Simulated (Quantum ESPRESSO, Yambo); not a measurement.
# LiBr (Fm-3m): Bethe-Salpeter spectra with Yambo, part 3 of 3

Aim: follow the lowest exciton of LiBr (Fm-3m) as the mesh is refined.

Quantum ESPRESSO 7.5 and Yambo 5.3.0; PBE and many-body steps on it, plane waves. Known limits of the many-body steps: not at the basis limit; no spin-orbit coupling in some runs; coarse k mesh; bindings not settled in the k mesh.

So far. Step 7 (Excitons): The lowest state lies at 6.760 eV, 0.897 eV under the direct gap. Step 8 (Empty states on the mesh, 6×6×6 mesh, 38 bands): On this mesh the gap is 4.761 eV.

## Step 10: k mesh (6×6×6)

This step: Bethe-Salpeter equation on PBE with a scissors shift with spin-orbit coupling, plane waves, norm-conserving pseudopotentials.

bse5.in reads:

```
optics
bss
bse
em1s
dipoles
rim_cut
RandQpts= 1000000
RandGvec= 1 RL
Chimod= "HARTREE"
BSKmod= "SEX"
BSEmod= "resonant"
BSSmod= "d"
BSENGexx= 20 Ry
BSENGBlk= 4 Ry
% BSEQptR
 1 | 1 |
%
% BSEBands
 17 | 22 |
%
% BEnRange
 0 | 10 | eV
%
% BDmRange
 0.1 | 0.1 | eV
%
BEnSteps= 101
% BLongDir
 1 | 0 | 0 |
%
% BndsRnXs
 13 | 38 |
%
NGsBlkXs= 4 Ry
% LongDrXs
 1 | 1 | 1 |
%
% KfnQP_E
 2.896 | 1.0 | 1.0 |
%
WRbsWF
FFTGvecs= 34 Ry
```

Launch:

```console
$ OMP_NUM_THREADS=2 mpirun -n 2 yambo -F bse5.in -J bse5 -C bse5 > bse5.log
```

The program printed:

```text
 Yambo, version 5.3.0

 [02] CORE Variables Setup
 =========================

  [... cell, symmetries and grids as in the set-up ...]

  [02.05] Energies & Occupations
  ==============================

  [X] === General ===
  [X] Electronic Temperature                        :  0.000000  0.000000 [eV K]
  [X] Bosonic    Temperature                        :  0.000000  0.000000 [eV K]
  [X] Finite Temperature mode                       : no
  [X] El. density                                   :  0.48050E+24 [cm-3]
  [X] Fermi Level                                   :  3.868825 [eV]

  [X] === Gaps and Widths ===
  [X] Conduction Band Min                           :  4.761196 [eV]
  [X] Valence Band Max                              :  0.000000 [eV]
  [X] Filled Bands                                  :  20
  [X] Empty Bands                                   :   21   38
  [X] Direct Gap                                    :  4.761196 [eV]
  [X] Direct Gap localized at k                     :  1
  [X] Indirect Gap                                  :  4.761196 [eV]
  [X] Indirect Gap between kpts                     :  1  1
  [X] Last valence band width                       :  1.278145 [eV]
  [X] 1st conduction band width                     :  2.739047 [eV]

 [03] Transferred momenta grid and indexing
 ==========================================

 [BZ sampling] Q-grid is User defined and/or read from the database

 IBZ Q-points                                      :  16
 BZ  Q-points                                      :  216

 K/Q-points units:
 rlu = crystal or reduced units; cc = cartesian coordinates; iku = interal k-units

 Q [ 1]         [rlu]:  0.000000  0.000000  0.000000
 Q [ 2]         [rlu]: -0.25020E-16 -0.25020E-16  0.16667
[...]
X matrix size                                    :   51
  X band range                                     :   13   38
  X e/h energy range                               : -1.000000 -1.000000 [eV]
  X Time ordering                                  : T
  X Hxc Kernel                                     : HARTREE
  X Drude frequency                                :  0.000000  0.000000
  X poles                                          :  100.0000 [o/o]
  RL vectors in the sum                            :   965
  [r,Vnl] included                                 : yes
  Field direction                                  :  0.577350E-5  0.577350E-5  0.577350E-5
  BZ energy Double Grid                            : no
  BZ energy DbGd points                            : 0
  BZ Q point size factor                           : -1.000000
  X Optical Averaged directions                    : none

 [08] Bethe Salpeter Equation driver
 ===================================

  [08.01] Bethe Salpeter Equation @q1
  ===================================

   [08.01.01] Transition pre-analysis @q1
   ======================================

   [08.01.02] Transition Groups build-up @q1
   =========================================

   [BSK] Transition groups (total):   32
   [BSK] Size (resonant):  1728
   [BSK]         (total):  1728
   [BSK] N. of matrices :  1

   [08.01.03] Loading Dipoles @q1
   ==============================

   [08.01.04] Independent Particles properties @q1
   ===============================================

   ==========================================================

   [BSE] Exchange components :   459
   [BSE] Correlation components :    51   331

    [08.01.05.01] Screened interaction header I/O
    =============================================

    [08.01.05.02] Main kernel loop
    ==============================

    [08.01.05.03] Wave-Function Phases
    ==================================

    [BSE] WF phases found       :  29.99132 [o/o]

   [08.01.06] BSE solver(s) @q1
   ============================

   [08.01.07] Diago Solver @q1
   ===========================

 [11] Game Over & Game summary
```

Numbers from this step:

- transitions in the window: 1728
- direct gap of the transition levels: 7.657 eV
- lowest state: 7.020 eV
- first strong exciton (over a fiftieth of the strongest listed): 7.042 eV
- binding of the lowest state below the direct gap: 0.6377 eV
- Coulomb term of one mesh cell: 0.6253 eV

The binding is 1.0 times the screened Coulomb term of one mesh cell (0.63 eV), so it is not shown settled.

The lowest state lies at 7.020 eV, 0.638 eV under the direct gap.

The ε₂ has structure finer than the step of the table below, so its rows give means over 1 eV, whole bins alone (the curve runs from 0 to 10 eV). Peaks (eV: height): BSE 7.0: 4.03, 7.6: 9.96, 8.0: 10.3, 9.1: 5.69; no electron-hole interaction 8.8: 4.23, 9.8: 7.34.

Field along x; broadening 0.1 eV; transition window only. Limits: finite bands, cutoff and mesh; exciton not shown settled in the k mesh. ε₂ against photon energy; means over each step:

| photon energy (eV) | BSE | no electron-hole interaction |
| --- | --- | --- |
| 1 | 0.00873 | 0.00576 |
| 2 | 0.0119 | 0.00735 |
| 3 | 0.0171 | 0.00972 |
| 4 | 0.0271 | 0.0135 |
| 5 | 0.0503 | 0.0201 |
| 6 | 0.143 | 0.0341 |
| 7 | 1.95 | 0.0922 |
| 8 | 6.01 | 0.618 |
| 9 | 3.96 | 3.04 |

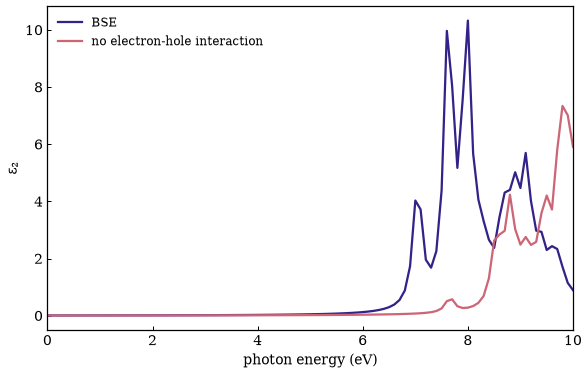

ε₂, plotted against photon energy.

The window of bands is narrower than in the first exciton run, so this row is not like for like with it.

## Step 11: Empty states on the mesh, 8×8×8 mesh, 38 bands

This step: Quantum ESPRESSO 7.5; DFT, PBE with spin-orbit coupling, plane waves, norm-conserving pseudopotentials.

pw.in reads:

```
&control
  calculation = 'nscf'
  prefix = 'x'
  outdir = 'o'
  pseudo_dir = 'pseudo'
/
&system
  ibrav = 0
  nat = 2
  ntyp = 2
  ecutwfc = 76.0
  nbnd = 38
  force_symmorphic = .true.
  noncolin = .true.
  lspinorb = .true.
/
&electrons
  conv_thr = 1e-9
  electron_maxstep = 80
  diago_full_acc = .true.
  diago_thr_init = 5e-6
/
ATOMIC_SPECIES
  Li 6.94 Li.upf
  Br 79.904 Br.upf
CELL_PARAMETERS angstrom
  0.0000000000 2.7506500000 2.7506500000
  2.7506500000 0.0000000000 2.7506500000
  2.7506500000 2.7506500000 0.0000000000
ATOMIC_POSITIONS crystal
  Li 0.0000000000 0.0000000000 0.0000000000
  Br 0.5000000000 0.5000000000 0.5000000000
K_POINTS automatic
  8 8 8 0 0 0
```

Launch:

```console
$ OMP_NUM_THREADS=1 mpirun -n 4 pw.x -nk 4 -in pw.in > pw.out
```

The program printed:

```text
[banner, memory and clock lines left out]
Program PWSCF v.7.5 starts

     Atomic positions and unit cell read from directory:
     o/x.save/

     Message from routine setup:
     using ibrav=0 with symmetry is DISCOURAGED, use correct ibrav instead

     G-vector sticks info

     bravais-lattice index     =            0
     lattice parameter (alat)  =       7.3510  a.u.
     unit-cell volume          =     280.8876 (a.u.)^3
     number of atoms/cell      =            2
     number of atomic types    =            2
     number of electrons       =        20.00
[...]
k = 0.0884 0.0884-0.0884 (  3143 PWs)   bands (ev):

[...]
16.3117  16.3117  18.7817  18.7817  18.8020  18.8020

          k = 0.1768 0.1768-0.1768 (  3134 PWs)   bands (ev):

[...]
3.4019   3.4019   3.7275   3.7275   9.6624   9.6624  12.8959  12.8959
    12.8961  12.8961  13.4319  13.4319  16.0601  16.0601  16.0674  16.0674
    16.6890  16.6890  21.4906  21.4906  21.5221  21.5221

          k = 0.2652 0.2652-0.2652 (  3148 PWs)   bands (ev):

     [... further k-points ...]

     highest occupied, lowest unoccupied level (ev):     3.8688    8.6300

     XML data file, pseudopotentials, collected wavefunctions
```

Elapsed: 15 s, on 4 MPI ranks; peak memory 0.32 GiB.

This step gave:

```
gap                                                           : 4.761 eV
k of the valence top                                          : 0, 0, 0
k of the conduction bottom                                    : 0, 0, 0
least direct gap                                              : 4.761 eV
k points computed                                             : 29
lowest point of the top converged band, above the valence top : 13.06 eV
```

On this mesh the gap is 4.761 eV.

## Step 12: Conversion and set-up

This step: Yambo 5.3.0; conversion and set-up on PBE with spin-orbit coupling, plane waves, norm-conserving pseudopotentials.

Launch:

```console
$ (cd o/x.save; p2y > p2y.log; mv SAVE ../..); yambo > setup.log
```

The program printed:

```text
 Yambo, version 5.3.0

 [02] CORE Variables Setup
 =========================

  [02.01] Unit cells
  ==================

  Cell kind             :  FCC
  Atoms in the cell     :  Li  Br
  number of Li atoms    :  1
  number of Br atoms    :  1

  List of atomic masses
  Mass of Li    :  6.940000
  Mass of Br    :  79.90400

  List of atomic coordinates    : [cc]
  Li1       :  0.000000  0.000000  0.000000  order 1
  Br1       :  5.197975  5.197975  5.197975  order 2

  Alat factors          :  5.197975  5.197975  5.197975 [a.u.]
  Direct lattice volume :  280.8876 [a.u.]
[...]
Q [ 1]         [rlu]:  0.000000  0.000000  0.000000
 Q [ 2]         [rlu]: -0.48872E-17 -0.48872E-17  0.12500
 Q [ 3]         [rlu]: -0.97745E-17 -0.97745E-17  0.25000
[...]
Q [ 8]         [rlu]: -0.97745E-17  0.12500      0.37500
 Q [ 9]         [rlu]: -0.19456E-16  0.12500      0.50000
 Q [10]         [rlu]:  0.19549E-16  0.12500     -0.37500
     [... 17 further rows ...]
 Q [28]         [rlu]:  0.125000 -0.500000 -0.375000
 Q [29]         [rlu]:  0.250000 -0.500000 -0.250000

  [03.01] X indexes
  =================

   [03.01.01] Sigma indexes
   ========================

 [06] Game Over & Game summary
```

## Step 13: k mesh (8×8×8)

This step: Bethe-Salpeter equation on PBE with a scissors shift with spin-orbit coupling, plane waves, norm-conserving pseudopotentials.

bse7.in is the same as bse5.in of step 10.

Launch:

```console
$ OMP_NUM_THREADS=2 mpirun -n 2 yambo -F bse7.in -J bse7 -C bse7 > bse7.log
```

The program printed:

```text
 Yambo, version 5.3.0

 [02] CORE Variables Setup
 =========================

  [... cell, symmetries and grids as in the set-up ...]

  [02.05] Energies & Occupations
  ==============================

  [X] === General ===
  [X] Electronic Temperature                        :  0.000000  0.000000 [eV K]
  [X] Bosonic    Temperature                        :  0.000000  0.000000 [eV K]
  [X] Finite Temperature mode                       : no
  [X] El. density                                   :  0.48050E+24 [cm-3]
  [X] Fermi Level                                   :  3.868825 [eV]

  [X] === Gaps and Widths ===
  [X] Conduction Band Min                           :  4.761196 [eV]
  [X] Valence Band Max                              :  0.000000 [eV]
  [X] Filled Bands                                  :  20
  [X] Empty Bands                                   :   21   38
  [X] Direct Gap                                    :  4.761196 [eV]
  [X] Direct Gap localized at k                     :  1
  [X] Indirect Gap                                  :  4.761196 [eV]
  [X] Indirect Gap between kpts                     :  1  1
  [X] Last valence band width                       :  1.288414 [eV]
  [X] 1st conduction band width                     :  3.071306 [eV]

 [03] Transferred momenta grid and indexing
 ==========================================

 [BZ sampling] Q-grid is User defined and/or read from the database

 IBZ Q-points                                      :  29
 BZ  Q-points                                      :   512

 K/Q-points units:
 rlu = crystal or reduced units; cc = cartesian coordinates; iku = interal k-units

 Q [ 1]         [rlu]:  0.000000  0.000000  0.000000
 Q [ 2]         [rlu]: -0.48872E-17 -0.48872E-17  0.12500
[...]
X matrix size                                    :   51
  X band range                                     :   13   38
  X e/h energy range                               : -1.000000 -1.000000 [eV]
  X Time ordering                                  : T
  X Hxc Kernel                                     : HARTREE
  X Drude frequency                                :  0.000000  0.000000
  X poles                                          :  100.0000 [o/o]
  RL vectors in the sum                            :   965
  [r,Vnl] included                                 : yes
  Field direction                                  :  0.577350E-5  0.577350E-5  0.577350E-5
  BZ energy Double Grid                            : no
  BZ energy DbGd points                            : 0
  BZ Q point size factor                           : -1.000000
  X Optical Averaged directions                    : none

 [08] Bethe Salpeter Equation driver
 ===================================

  [08.01] Bethe Salpeter Equation @q1
  ===================================

   [08.01.01] Transition pre-analysis @q1
   ======================================

   [08.01.02] Transition Groups build-up @q1
   =========================================

   [BSK] Transition groups (total):   58
   [BSK] Size (resonant):   4096
   [BSK]         (total):   4096
   [BSK] N. of matrices :  1

   [08.01.03] Loading Dipoles @q1
   ==============================

   [08.01.04] Independent Particles properties @q1
   ===============================================

   ==========================================================

   [BSE] Exchange components :   459
   [BSE] Correlation components :    51   331

    [08.01.05.01] Screened interaction header I/O
    =============================================

    [08.01.05.02] Main kernel loop
    ==============================

    [08.01.05.03] Wave-Function Phases
    ==================================

    [BSE] WF phases found       :  38.19444 [o/o]

   [08.01.06] BSE solver(s) @q1
   ============================

   [08.01.07] Diago Solver @q1
   ===========================

 [11] Game Over & Game summary
```

Numbers from this step:

```
transitions in the window                                      : 4096
direct gap of the transition levels                            : 7.657 eV
lowest state                                                   : 7.131 eV
first strong exciton (over a fiftieth of the strongest listed) : 7.157 eV
binding of the lowest state below the direct gap               : 0.5257 eV
Coulomb term of one mesh cell                                  : 0.4713 eV
```

The binding is 1.1 times the screened Coulomb term of one mesh cell (0.47 eV), so it is not shown settled.

The lowest state lies at 7.131 eV, 0.526 eV under the direct gap.

The window of bands is narrower than in the first exciton run, so this row is not like for like with it.

## Step 14: Spectrum in a wider window

bse8.in reads:

```
optics
bss
bse
em1s
dipoles
rim_cut
RandQpts= 1000000
RandGvec= 1 RL
Chimod= "HARTREE"
BSKmod= "SEX"
BSEmod= "resonant"
BSSmod= "h"
BSENGexx= 20 Ry
BSENGBlk= 4 Ry
% BSEQptR
 1 | 1 |
%
% BSEBands
 17 | 28 |
%
% BEnRange
 0 | 13 | eV
%
% BDmRange
 0.1 | 0.1 | eV
%
BEnSteps= 131
% BLongDir
 1 | 0 | 0 |
%
% BndsRnXs
 13 | 38 |
%
NGsBlkXs= 4 Ry
% LongDrXs
 1 | 1 | 1 |
%
% KfnQP_E
 2.896 | 1.0 | 1.0 |
%
BSHayTrs= -0.02
FFTGvecs= 34 Ry
```

Launch:

```console
$ OMP_NUM_THREADS=2 mpirun -n 2 yambo -F bse8.in -J bse8,bse7_W -C bse8 > bse8.log
```

The program printed:

```text
 Yambo, version 5.3.0

 [02] CORE Variables Setup
 =========================

  [... cell, symmetries and grids as in the set-up ...]

  [02.05] Energies & Occupations
  ==============================

  [X] === General ===
  [X] Electronic Temperature                        :  0.000000  0.000000 [eV K]
  [X] Bosonic    Temperature                        :  0.000000  0.000000 [eV K]
  [X] Finite Temperature mode                       : no
  [X] El. density                                   :  0.48050E+24 [cm-3]
[...]
============================

   [08.01.07] Haydock Solver in the optics basis @q1 using the hermitian scheme
   ============================================================================

   Accuracy (requested)      : -0.020000 [o/o]

   [WARNING] [EPS_extend] Possible inaccuracy in the EPS prolungation

   [WARNING] [EPS_extend] Possible inaccuracy in the EPS prolungation

   [WARNING] [EPS_extend] Possible inaccuracy in the EPS prolungation

[...]
[WARNING] [EPS_extend] Possible inaccuracy in the EPS prolungation

   [WARNING] [EPS_extend] Possible inaccuracy in the EPS prolungation
   Iterations                :   85

 [11] Game Over & Game summary
```

Numbers from this step:

```yaml
transitions_in_the_window: 16384
direct_gap_of_the_transition_levels: 7.657 eV
```

## Step 15: The runs together

| run | mesh | transitions | broadening (eV) | direct gap (eV) | lowest state (eV) | binding (eV) | mesh cell's term (eV) | tallest peak (eV) | height |
| --- | --- | --- | --- | --- | --- | --- | --- | --- | --- |
| excitons | 4×4×4 | 768 | 0.1 | 7.657 | 6.760 | 0.897 | 0.893 | 7.60 | 13.5 |
| k mesh (6×6×6) | 6×6×6 | 1728 | 0.1 | 7.657 | 7.020 | 0.638 | 0.625 | 8.00 | 10.3 |
| k mesh (8×8×8) | 8×8×8 | 4096 | 0.1 | 7.657 | 7.131 | 0.526 | 0.471 | 8.00 | 9.63 |
| spectrum in a wider window | 8×8×8 | 16384 | 0.1 | 7.657 | - | - | - | 7.90 | 12.7 |

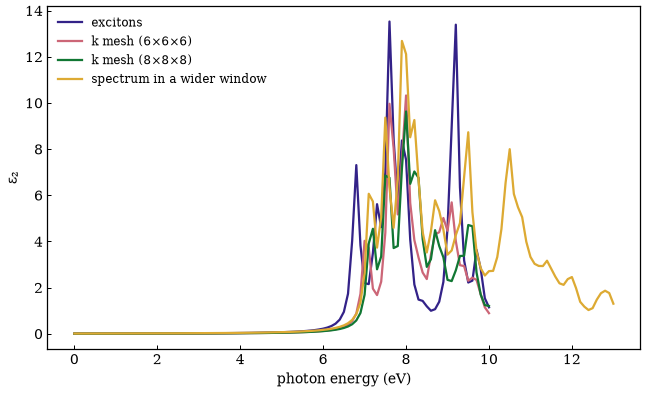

The spectra of the runs.

## Step 16: Results

| Item | Value |
| --- | --- |
| excitons | lowest state 6.760 eV (not settled in the k mesh) |
| k mesh (6×6×6) | lowest state 7.020 eV (not settled in the k mesh) |
| k mesh (8×8×8) | lowest state 7.131 eV (not settled in the k mesh) |
| spectrum in a wider window | tallest peak 7.9 eV |

In words: On the 4×4×4 mesh the lowest exciton lies at 6.760 eV, 0.897 eV below the direct gap; one cell of the mesh carries a screened Coulomb term of 0.89 eV, so this binding is not shown settled. That state is dark or weak; the first strong one lies at 6.793 eV. Bindings below are those of the lowest state. Between the two densest meshes the binding falls by 0.73 of the fall in the mesh cell's term (the screened Coulomb energy of a charge repeated on the supercell that the mesh stands for). The binding is still 1.1 times that term, so the mesh does not resolve the exciton and no limit can be drawn. k mesh (6×6×6), against «excitons (4×4×4)»: the lowest state moves by +0.260 eV (keys changed: BSEBands, the mesh and the band window). k mesh (8×8×8), against «k mesh (6×6×6)»: the lowest state moves by +0.112 eV. Spectrum in a wider window, against «k mesh (8×8×8)»: the tallest peak goes from 8.00 eV to 7.90 eV (keys changed: BSEBands, BSSmod, BSHayTrs, BEnRange, BEnSteps and the band window). Lines within a few meV of each other can be one level split by numerical noise, or distinct levels. Screening is static and electronic alone, and only transitions inside the band window count. The 4×4×4 mesh is coarse for this cell, which bears on the long-range parts of exchange and screening.

[Paths, hosts, dates, memory and timing lines, banners, echoed tables and standing remarks are left out of the program output.]

[Logs are printed without paths, hosts, clocks, repeated set-up lines and the standing remarks that a program may print on its own settings, such as how far it seeks lower states.]

[Runs of the session that timed out or met a known fault of the program may be left out.]

[Hosts, paths, dates, database ids (printed as entryN), source tags and the programs' standing remarks are cut or masked in the printed files.]
